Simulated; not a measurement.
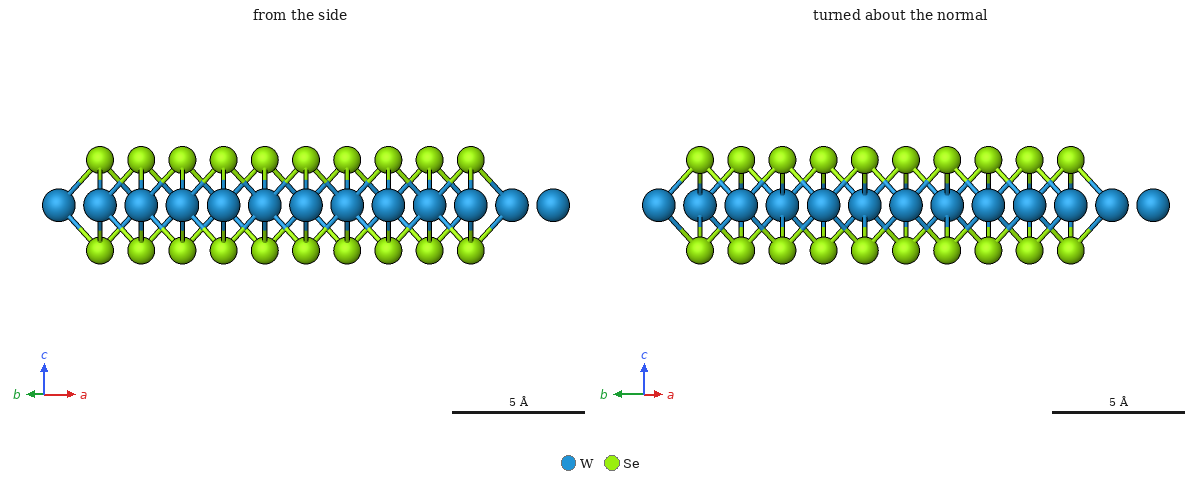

A ball-and-stick picture of a periodic sheet, seen from the side and turned about the normal. The surface normal points up in side views; the vacuum is left out. 4×4 cells are drawn in the plane, with atoms at the edges repeated.

The cell holds 1 W, 2 Se.

**Give the termination of both faces.**

The top face ends in Se, the bottom face in Se. The two faces are alike.

**What is its extent along the surface normal?**

About 3.4 Å from the lowest to the highest atom.

**What is the order of the atomic planes, starting from the top?**

Three planes: Se / W / Se.

**How are the atoms coordinated and connected?**

Each W atom is coordinated by six Se in a trigonal prismatic arrangement at about 2.5 Å. Se sits among three W in a trigonal pyramidal arrangement at about 2.5 Å. Not all metal-metal contacts are counted. The bonds build WSe2 layers parallel to the surface.

The starting point was a structure listed in the Materials Project. It was relaxed with the program, DFT PBEsol, scalar-relativistic, plane waves, PAW under a constraint or pressure on the cell, so some stress remains.

Cost: the PBEsol cell relaxation behind this (3 atoms in its input) took 1.9 min on one thread of AMD EPYC 7571, with a peak memory of 0.54 GiB. The command was `dft run input.yaml --threads 1 --pin off --max-ram 2560MiB --backend cpu --events-out ev --progress --plain --runs-dir out`. The host was shared, and the program was a development build.
